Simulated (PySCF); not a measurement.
## Cu3H3: property calculation

The run: property calculation of Cu3H3 ((CuH)3 ring). Method and program: BLYP/def2-TZVP, RKS (PySCF 2.14.0).

The geometry comes from this level: GFN2-xTB.

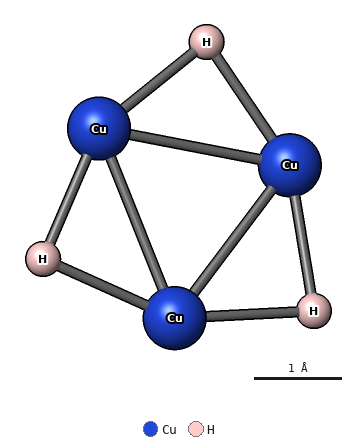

*The structure (ball-and-stick view, seen at a tilt). Sticks mark near contacts.*

### Key numbers

| quantity | value |
| --- | --- |
| outcome | converged |
| total energy | −4923.701540 hartree |
| basis functions | 153 |
| HOMO | −5.20 eV |
| LUMO | −2.10 eV |
| dipole moment | 0.00 D |
| hardware | 1 thread of Arm Neoverse V1, 24 GiB of memory available, shared host |
| wall time | 76 s |
| peak memory | 0.13 GiB |

### Input (calc.py)
```python
# (CuH)3 ring
import numpy
from pyscf import gto, scf, dft, lo

mol = gto.M(
    atom='''
Cu   0.596070   1.207950   0.201910
H   -1.080770   1.589000   0.209990
Cu  -1.358180  -0.088490  -0.054500
H   -0.846310  -1.714300  -0.287450
Cu   0.761820  -1.119560  -0.146870
H    1.927370   0.125410   0.076920
''',
    max_memory=40,
    charge=0,
    verbose=4,
    basis='def2-tzvp',
)

myscf = dft.RKS(mol, xc='blyp')
myscf.max_cycle = 60
myscf.conv_tol = 1e-08
myscf.grids.level = 4
myscf.direct_scf_tol = 1e-10
myscf.kernel()

e_final = myscf.e_tot
print('E = %.10f Eh' % e_final)
myscf.analyze()
quad = myscf.quad_moment()
occ = myscf.mo_coeff[:, myscf.mo_occ > 0]
iaos = lo.vec_lowdin(lo.iao.iao(mol, occ), myscf.get_ovlp())
c = iaos.T @ myscf.get_ovlp() @ occ
pop_iao, q_iao = scf.hf.mulliken_pop(lo.iao.reference_mol(mol), (c * myscf.mo_occ[myscf.mo_occ > 0]) @ c.T, numpy.eye(c.shape[0]), verbose=0)
print('IAO charges', numpy.round(q_iao, 4))
```

Command:
```bash
OMP_NUM_THREADS=1 python calc.py
```

### What the program printed
```
PySCF version 2.14.0

[INPUT] num. atoms = 6
[INPUT] num. electrons = 90
[INPUT] charge = 0
[INPUT] spin (= nelec alpha-beta = 2S) = 0
[INPUT] symmetry False subgroup None
[INPUT] Mole.unit = angstrom
[INPUT] Symbol           X                Y                Z      unit          X                Y                Z       unit  Magmom
[INPUT]  1 Cu     0.596070000000   1.207950000000   0.201910000000 AA    1.126409051069   2.282694672168   0.381554601811 Bohr   0.0
[INPUT]  2 H     -1.080770000000   1.589000000000   0.209990000000 AA   -2.042359303646   3.002774811934   0.396823588897 Bohr   0.0
[INPUT]  3 Cu    -1.358180000000  -0.088490000000  -0.054500000000 AA   -2.566588227862  -0.167221864763  -0.102990073789 Bohr   0.0
[INPUT]  4 H     -0.846310000000  -1.714300000000  -0.287450000000 AA   -1.599294116481  -3.239557495342  -0.543201774506 Bohr   0.0
[INPUT]  5 Cu     0.761820000000  -1.119560000000  -0.146870000000 AA    1.439631156216  -2.115661780018  -0.277544075915 Bohr   0.0
[INPUT]  6 H      1.927370000000   0.125410000000   0.076920000000 AA    3.642201440703   0.236990553282   0.145357733502 Bohr   0.0

nuclear repulsion = 633.878960885958
number of shells = 57
number of NR pGTOs = 300
number of NR cGTOs = 153
basis = def2-tzvp
ecp = {}

******** <class 'pyscf.dft.rks.RKS'> ********
method = RKS
initial guess = minao
damping factor = 0
level_shift factor = 0
DIIS = <class 'pyscf.scf.diis.CDIIS'>
diis_start_cycle = 1
diis_space = 8
diis_damp = 0
SCF conv_tol = 1e-08
SCF conv_tol_grad = None
SCF max_cycles = 60
direct_scf = True
direct_scf_tol = 1e-10
XC library pyscf.dft.libxc version 7.0.0
    S. Lehtola, C. Steigemann, M. J.T. Oliveira, and M. A.L. Marques.,  SoftwareX 7, 1–5 (2018)
XC functionals = blyp
    A. D. Becke.,  Phys. Rev. A 38, 3098 (1988)
    C. Lee, W. Yang, and R. G. Parr.,  Phys. Rev. B 37, 785 (1988)
    B. Miehlich, A. Savin, H. Stoll, and H. Preuss.,  Chem. Phys. Lett. 157, 200 (1989)
radial grids:
    Treutler-Ahlrichs [JCP 102, 346 (1995); DOI:10.1063/1.469408] (M4) radial grids

becke partition: Becke, JCP 88, 2547 (1988); DOI:10.1063/1.454033
pruning grids: <function nwchem_prune>
grids dens level: 4
symmetrized grids: False
atomic radii adjust function: <function treutler_atomic_radii_adjust>
small_rho_cutoff = 0
Set gradient conv threshold to 0.0001
Initial guess from minao.
tot grids = 138264
init E= -4922.56928553733
  HOMO = 0.00419611665838174  LUMO = 0.0067604761233862  gap/eV = 0.06978
cycle= 1 E= -4902.87071735081  delta_E= 19.7  |g|= 13.7  |ddm|= 10.6
  HOMO = -1.5628610060578  LUMO = -1.23668603182571  gap/eV = 8.87567
cycle= 2 E= -4887.76183446715  delta_E= 15.1  |g|= 19.3  |ddm|= 19.1
  HOMO = -0.659025140252071  LUMO = -0.419556436801891  gap/eV = 6.51628
cycle= 3 E= -4920.90989428682  delta_E= -33.1  |g|= 4.83  |ddm|= 13.6
  HOMO = -0.169240903101675  LUMO = -0.0739547054255332  gap/eV = 2.59287
cycle= 4 E= -4923.66176809002  delta_E= -2.75  |g|= 0.502  |ddm|= 4.67
  HOMO = -0.192539846523414  LUMO = -0.0753924240880573  gap/eV = 3.18774
cycle= 5 E= -4923.69805549538  delta_E= -0.0363  |g|= 0.149  |ddm|= 0.455
  HOMO = -0.194749431841105  LUMO = -0.0789355036069115  gap/eV = 3.15146
cycle= 6 E= -4923.70087029793  delta_E= -0.00281  |g|= 0.0788  |ddm|= 0.15
  HOMO = -0.193172691897685  LUMO = -0.0782623742301617  gap/eV = 3.12687
cycle= 7 E= -4923.70109524808  delta_E= -0.000225  |g|= 0.0692  |ddm|= 0.0377
  HOMO = -0.192910782815448  LUMO = -0.0777832210726806  gap/eV = 3.13278
cycle= 8 E= -4923.70137055273  delta_E= -0.000275  |g|= 0.0416  |ddm|= 0.0204
  HOMO = -0.191517519758692  LUMO = -0.0774044356462244  gap/eV = 3.10518
cycle= 9 E= -4923.70153440596  delta_E= -0.000164  |g|= 0.00526  |ddm|= 0.0155
  HOMO = -0.190941588310554  LUMO = -0.0772005316299526  gap/eV = 3.09505
cycle= 10 E= -4923.70153853366  delta_E= -4.13e-06  |g|= 0.00248  |ddm|= 0.00706
  HOMO = -0.191077646531403  LUMO = -0.0772510018889307  gap/eV = 3.09738
cycle= 11 E= -4923.70153933637  delta_E= -8.03e-07  |g|= 0.00151  |ddm|= 0.00202
  HOMO = -0.191108794697698  LUMO = -0.0772559641759968  gap/eV = 3.09809
cycle= 12 E= -4923.70153954745  delta_E= -2.11e-07  |g|= 0.000171  |ddm|= 0.000562
  HOMO = -0.191127196386665  LUMO = -0.0772638384556663  gap/eV = 3.09838
cycle= 13 E= -4923.70153955442  delta_E= -6.98e-09  |g|= 3e-05  |ddm|= 0.000182
  HOMO = -0.191127570488715  LUMO = -0.0772667423125215  gap/eV = 3.09831
```

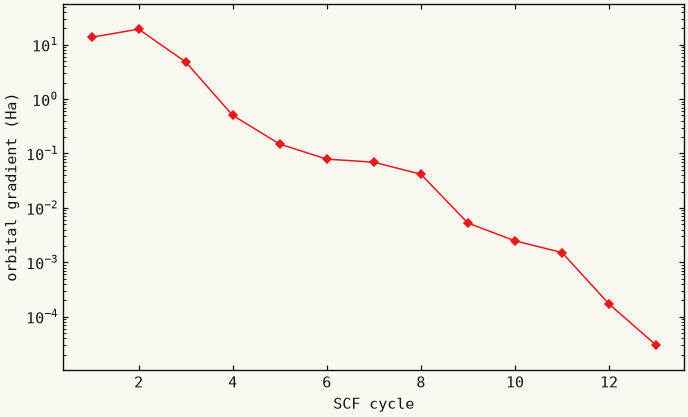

*Convergence of the self-consistent field: orbital gradient against the SCF cycle.*

The residual falls almost steadily, with no more than small rises.

```
Extra cycle  E= -4923.70153955285  delta_E= 1.58e-09  |g|= 0.000145  |ddm|= 9.95e-05
converged SCF energy = -4923.70153955285
E = -4923.7015395528 Eh
**** SCF Summaries ****
Total Energy =                       -4923.701539552845134
Nuclear Repulsion Energy =             633.878960885957554
One-electron Energy =                -8126.937066667224826
Two-electron Energy =                 2569.356566228421798
Two-electron Coulomb Energy =         2772.181936785977086
DFT Exchange-Correlation Energy =     -202.825370557555260
HOMO-LUMO gap [eV] =                     3.098310948059287
**** MO energy ****
MO #1   energy= -321.624051878931  occ= 2
MO #2   energy= -321.624040346669  occ= 2
MO #3   energy= -321.624029474937  occ= 2
MO #4   energy= -38.3027908856828  occ= 2
MO #5   energy= -38.3027849376401  occ= 2
MO #6   energy= -38.3027633759541  occ= 2
MO #7   energy= -33.6034380864218  occ= 2
MO #8   energy= -33.6034352043014  occ= 2
MO #9   energy= -33.6034288523681  occ= 2
MO #10  energy= -33.6033505238442  occ= 2
MO #11  energy= -33.6033439363432  occ= 2
MO #12  energy= -33.6033362781696  occ= 2
MO #13  energy= -33.6024665226757  occ= 2
MO #14  energy= -33.6024585696753  occ= 2
MO #15  energy= -33.6024458528109  occ= 2
MO #16  energy= -4.10944410693501  occ= 2
MO #17  energy= -4.10896514844541  occ= 2
MO #18  energy= -4.10895875955876  occ= 2
MO #19  energy= -2.65060959821909  occ= 2
MO #20  energy= -2.64929508135458  occ= 2
MO #21  energy= -2.64929327100881  occ= 2
MO #22  energy= -2.64746627484808  occ= 2
MO #23  energy= -2.64692537283629  occ= 2
MO #24  energy= -2.64691945638639  occ= 2
MO #25  energy= -2.64518597439292  occ= 2
MO #26  energy= -2.64481957908382  occ= 2
MO #27  energy= -2.64481005297024  occ= 2
MO #28  energy= -0.36226763307677  occ= 2
MO #29  energy= -0.311194411579964 occ= 2
MO #30  energy= -0.311160024911575 occ= 2
MO #31  energy= -0.274600696867952 occ= 2
MO #32  energy= -0.246055478009837 occ= 2
MO #33  energy= -0.232624319476348 occ= 2
MO #34  energy= -0.232602379562533 occ= 2
MO #35  energy= -0.231594421452541 occ= 2
MO #36  energy= -0.231587093970774 occ= 2
MO #37  energy= -0.224112999686501 occ= 2
MO #38  energy= -0.212596566655164 occ= 2
MO #39  energy= -0.212587183958233 occ= 2
MO #40  energy= -0.21093695265167  occ= 2
MO #41  energy= -0.209998591662922 occ= 2
MO #42  energy= -0.209990138964153 occ= 2
MO #43  energy= -0.200285832341873 occ= 2
MO #44  energy= -0.191141995116399 occ= 2
MO #45  energy= -0.191127570488715 occ= 2
MO #46  energy= -0.0772667423125215 occ= 0
MO #47  energy= -0.0772206341349899 occ= 0
MO #48  energy= -0.0404076898766652 occ= 0
MO #49  energy= -0.0259931694526223 occ= 0
MO #50  energy= 0.0225742849277042 occ= 0
MO #51  energy= 0.0440057648472509 occ= 0
MO #52  energy= 0.0440097649968133 occ= 0
MO #53  energy= 0.0770458483524105 occ= 0
MO #54  energy= 0.0770540115327559 occ= 0
MO #55  energy= 0.0872325620769603 occ= 0
MO #56  energy= 0.103799742963405  occ= 0
MO #57  energy= 0.173956396331114  occ= 0
MO #58  energy= 0.176600715808558  occ= 0
MO #59  energy= 0.176607220445746  occ= 0
MO #60  energy= 0.177731191029915  occ= 0
MO #61  energy= 0.177740233307595  occ= 0
MO #62  energy= 0.182697555948267  occ= 0
MO #63  energy= 0.182699171060604  occ= 0
MO #64  energy= 0.217414329649216  occ= 0
MO #65  energy= 0.234659909713901  occ= 0
MO #66  energy= 0.234684638272654  occ= 0
MO #67  energy= 0.280477489585669  occ= 0
MO #68  energy= 0.288258486030896  occ= 0
MO #69  energy= 0.288267698438516  occ= 0
MO #70  energy= 0.32900925907296   occ= 0
MO #71  energy= 0.330308810221399  occ= 0
MO #72  energy= 0.330323470620727  occ= 0
MO #73  energy= 0.342772922668991  occ= 0
MO #74  energy= 0.369482571454186  occ= 0
MO #75  energy= 0.436049372180815  occ= 0
MO #76  energy= 0.436075001384025  occ= 0
MO #77  energy= 0.481910549205932  occ= 0
MO #78  energy= 0.481947231994726  occ= 0
MO #79  energy= 0.709268270108311  occ= 0
MO #80  energy= 0.759764935981714  occ= 0
MO #81  energy= 0.759777568582547  occ= 0
MO #82  energy= 0.78693922051416   occ= 0
MO #83  energy= 0.834729157145691  occ= 0
MO #84  energy= 0.834748822371427  occ= 0
MO #85  energy= 0.949534449250205  occ= 0
MO #86  energy= 0.949595441888541  occ= 0
MO #87  energy= 0.94965274033951   occ= 0
MO #88  energy= 0.949681537237522  occ= 0
MO #89  energy= 0.953906318028519  occ= 0
MO #90  energy= 1.02201753801023   occ= 0
MO #91  energy= 1.17802513568007   occ= 0
MO #92  energy= 1.20387726620488   occ= 0
MO #93  energy= 1.20389957710046   occ= 0
MO #94  energy= 1.42155796578486   occ= 0
MO #95  energy= 1.59956990501824   occ= 0
MO #96  energy= 1.59971916555036   occ= 0
MO #97  energy= 1.84184210791249   occ= 0
MO #98  energy= 1.84363546141016   occ= 0
MO #99  energy= 1.84372024766093   occ= 0
MO #100 energy= 1.86814696573699   occ= 0
MO #101 energy= 1.96865428882072   occ= 0
MO #102 energy= 2.02508676169114   occ= 0
MO #103 energy= 2.02539565910918   occ= 0
MO #104 energy= 2.13655322229606   occ= 0
MO #105 energy= 2.13656171776533   occ= 0
MO #106 energy= 2.14019105828701   occ= 0
MO #107 energy= 2.14032145398013   occ= 0
MO #108 energy= 2.18849640141306   occ= 0
MO #109 energy= 2.1885436570487    occ= 0
MO #110 energy= 2.25526533979072   occ= 0
MO #111 energy= 2.25977803441626   occ= 0
MO #112 energy= 2.63466929287622   occ= 0
MO #113 energy= 2.66904141918515   occ= 0
MO #114 energy= 2.66924335871136   occ= 0
MO #115 energy= 3.15306200952087   occ= 0
MO #116 energy= 3.3349598840526    occ= 0
MO #117 energy= 3.33496940923656   occ= 0
MO #118 energy= 3.51659838614574   occ= 0
MO #119 energy= 3.54636676134001   occ= 0
MO #120 energy= 3.54637987605449   occ= 0
MO #121 energy= 3.5641311863316    occ= 0
MO #122 energy= 3.56483575110845   occ= 0
MO #123 energy= 3.56485319677853   occ= 0
MO #124 energy= 3.59108345908164   occ= 0
MO #125 energy= 3.67110688572497   occ= 0
MO #126 energy= 3.67116745985882   occ= 0
MO #127 energy= 3.68125839779323   occ= 0
MO #128 energy= 3.73637487674821   occ= 0
MO #129 energy= 3.738166401391     occ= 0
MO #130 energy= 3.73824034121629   occ= 0
MO #131 energy= 3.79567333272118   occ= 0
MO #132 energy= 3.79574009257604   occ= 0
MO #133 energy= 5.64367203790971   occ= 0
MO #134 energy= 5.64368207740993   occ= 0
MO #135 energy= 5.64542968953577   occ= 0
MO #136 energy= 5.6454724865689    occ= 0
MO #137 energy= 5.64547475804107   occ= 0
MO #138 energy= 5.64607299191873   occ= 0
MO #139 energy= 5.6476154550289    occ= 0
MO #140 energy= 5.64761732078785   occ= 0
MO #141 energy= 5.64844885114988   occ= 0
MO #142 energy= 5.6504287573218    occ= 0
MO #143 energy= 5.65082883377145   occ= 0
MO #144 energy= 5.65083071329162   occ= 0
MO #145 energy= 5.66370630304203   occ= 0
MO #146 energy= 5.66371761119713   occ= 0
MO #147 energy= 5.6638902439292    occ= 0
MO #148 energy= 5.68079526097074   occ= 0
MO #149 energy= 5.69600566408373   occ= 0
MO #150 energy= 5.69949651094205   occ= 0
MO #151 energy= 5.69955230043541   occ= 0
MO #152 energy= 5.71672453541805   occ= 0
MO #153 energy= 5.71674289026137   occ= 0
 ** Mulliken pop on meta-lowdin orthogonal AOs  **
 ** Mulliken pop  **
pop of  0 Cu 1s           1.99999
pop of  0 Cu 2s           1.99973
pop of  0 Cu 3s           1.99929
pop of  0 Cu 4s           0.74393
pop of  0 Cu 5s           0.01843
pop of  0 Cu 6s           0.00099
pop of  0 Cu 2px          1.99996
pop of  0 Cu 2py          1.99996
pop of  0 Cu 2pz          1.99996
pop of  0 Cu 3px          1.99990
pop of  0 Cu 3py          1.99989
pop of  0 Cu 3pz          1.99992
pop of  0 Cu 4px          0.02170
pop of  0 Cu 4py          0.01818
pop of  0 Cu 4pz          0.00767
pop of  0 Cu 5px          0.00071
pop of  0 Cu 5py          0.00051
pop of  0 Cu 5pz          0.00015
pop of  0 Cu 3dxy         1.93759
pop of  0 Cu 3dyz         1.98834
pop of  0 Cu 3dz^2        1.96493
pop of  0 Cu 3dxz         1.99017
pop of  0 Cu 3dx2-y2      1.95551
pop of  0 Cu 4dxy         0.00296
pop of  0 Cu 4dyz         0.00270
pop of  0 Cu 4dz^2        0.00211
pop of  0 Cu 4dxz         0.00271
pop of  0 Cu 4dx2-y2      0.00354
pop of  0 Cu 5dxy         0.00289
pop of  0 Cu 5dyz         0.00312
pop of  0 Cu 5dz^2        0.00207
pop of  0 Cu 5dxz         0.00317
pop of  0 Cu 5dx2-y2      0.00358
pop of  0 Cu 6dxy         0.00168
pop of  0 Cu 6dyz         0.00048
pop of  0 Cu 6dz^2        0.00028
pop of  0 Cu 6dxz         0.00054
pop of  0 Cu 6dx2-y2      0.00128
pop of  0 Cu 4f-3         0.00000
pop of  0 Cu 4f-2         0.00000
pop of  0 Cu 4f-1         0.00000
pop of  0 Cu 4f+0         0.00000
pop of  0 Cu 4f+1         0.00000
pop of  0 Cu 4f+2         0.00000
pop of  0 Cu 4f+3         0.00001
pop of  1 H 1s            1.30332
pop of  1 H 2s            0.00691
pop of  1 H 3s            0.00309
pop of  1 H 2px           0.00207
pop of  1 H 2py           0.00325
pop of  1 H 2pz           0.00077
pop of  2 Cu 1s           1.99999
pop of  2 Cu 2s           1.99973
pop of  2 Cu 3s           1.99929
pop of  2 Cu 4s           0.74376
pop of  2 Cu 5s           0.01843
pop of  2 Cu 6s           0.00099
pop of  2 Cu 2px          1.99996
pop of  2 Cu 2py          1.99996
pop of  2 Cu 2pz          1.99996
pop of  2 Cu 3px          1.99989
pop of  2 Cu 3py          1.99990
pop of  2 Cu 3pz          1.99992
pop of  2 Cu 4px          0.01739
pop of  2 Cu 4py          0.02239
pop of  2 Cu 4pz          0.00779
pop of  2 Cu 5px          0.00045
pop of  2 Cu 5py          0.00076
pop of  2 Cu 5pz          0.00016
pop of  2 Cu 3dxy         1.98280
pop of  2 Cu 3dyz         1.98473
pop of  2 Cu 3dz^2        1.96809
pop of  2 Cu 3dxz         1.98765
pop of  2 Cu 3dx2-y2      1.91341
pop of  2 Cu 4dxy         0.00441
pop of  2 Cu 4dyz         0.00257
pop of  2 Cu 4dz^2        0.00217
pop of  2 Cu 4dxz         0.00271
pop of  2 Cu 4dx2-y2      0.00216
pop of  2 Cu 5dxy         0.00460
pop of  2 Cu 5dyz         0.00298
pop of  2 Cu 5dz^2        0.00216
pop of  2 Cu 5dxz         0.00315
pop of  2 Cu 5dx2-y2      0.00195
pop of  2 Cu 6dxy         0.00071
pop of  2 Cu 6dyz         0.00056
pop of  2 Cu 6dz^2        0.00027
pop of  2 Cu 6dxz         0.00048
pop of  2 Cu 6dx2-y2      0.00224
pop of  2 Cu 4f-3         0.00000
pop of  2 Cu 4f-2         0.00000
pop of  2 Cu 4f-1         0.00000
pop of  2 Cu 4f+0         0.00000
pop of  2 Cu 4f+1         0.00000
pop of  2 Cu 4f+2         0.00000
pop of  2 Cu 4f+3         0.00001
pop of  3 H 1s            1.30332
pop of  3 H 2s            0.00691
pop of  3 H 3s            0.00309
pop of  3 H 2px           0.00167
pop of  3 H 2py           0.00362
pop of  3 H 2pz           0.00080
pop of  4 Cu 1s           1.99999
pop of  4 Cu 2s           1.99973
pop of  4 Cu 3s           1.99929
pop of  4 Cu 4s           0.74390
pop of  4 Cu 5s           0.01843
pop of  4 Cu 6s           0.00099
pop of  4 Cu 2px          1.99996
pop of  4 Cu 2py          1.99996
pop of  4 Cu 2pz          1.99996
pop of  4 Cu 3px          1.99990
pop of  4 Cu 3py          1.99989
pop of  4 Cu 3pz          1.99992
pop of  4 Cu 4px          0.02106
pop of  4 Cu 4py          0.01878
pop of  4 Cu 4pz          0.00773
pop of  4 Cu 5px          0.00068
pop of  4 Cu 5py          0.00054
pop of  4 Cu 5pz          0.00016
pop of  4 Cu 3dxy         1.92156
pop of  4 Cu 3dyz         1.98774
pop of  4 Cu 3dz^2        1.96653
pop of  4 Cu 3dxz         1.98766
pop of  4 Cu 3dx2-y2      1.97309
pop of  4 Cu 4dxy         0.00243
pop of  4 Cu 4dyz         0.00269
pop of  4 Cu 4dz^2        0.00214
pop of  4 Cu 4dxz         0.00266
pop of  4 Cu 4dx2-y2      0.00410
pop of  4 Cu 5dxy         0.00227
pop of  4 Cu 5dyz         0.00311
pop of  4 Cu 5dz^2        0.00212
pop of  4 Cu 5dxz         0.00310
pop of  4 Cu 5dx2-y2      0.00424
pop of  4 Cu 6dxy         0.00205
pop of  4 Cu 6dyz         0.00048
pop of  4 Cu 6dz^2        0.00027
pop of  4 Cu 6dxz         0.00055
pop of  4 Cu 6dx2-y2      0.00091
pop of  4 Cu 4f-3         0.00000
pop of  4 Cu 4f-2         0.00000
pop of  4 Cu 4f-1         0.00000
pop of  4 Cu 4f+0         0.00000
pop of  4 Cu 4f+1         0.00000
pop of  4 Cu 4f+2         0.00000
pop of  4 Cu 4f+3         0.00001
pop of  5 H 1s            1.30337
pop of  5 H 2s            0.00691
pop of  5 H 3s            0.00309
pop of  5 H 2px           0.00431
pop of  5 H 2py           0.00105
pop of  5 H 2pz           0.00074
 ** Mulliken atomic charges  **
charge of    0Cu =      0.31944
charge of    1H =     -0.31942
charge of    2Cu =      0.31945
charge of    3H =     -0.31941
charge of    4Cu =      0.31941
charge of    5H =     -0.31946
Dipole moment(X, Y, Z, Debye): -0.00070,  0.00013,  0.00054
Traceless quadrupole moment (Debye*A):

IAO charges [ 0.3785 -0.3785  0.3785 -0.3785  0.3785 -0.3785]
```

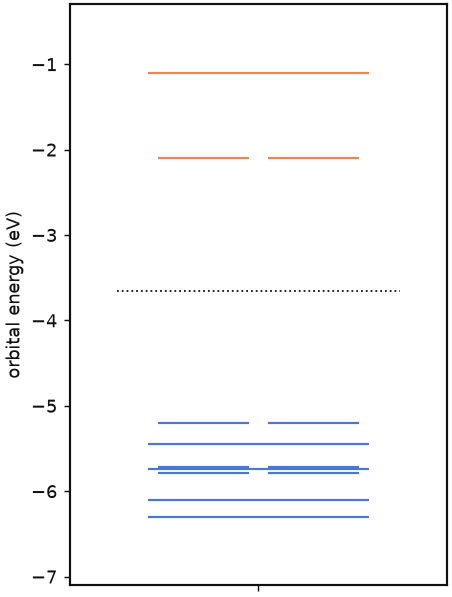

*Orbital energies near the frontier; the dotted line parts filled from empty levels, and levels within 0.02 eV of each other stand side by side.*

Highest filled −5.20 eV, lowest empty −2.10 eV, 3.10 eV apart.
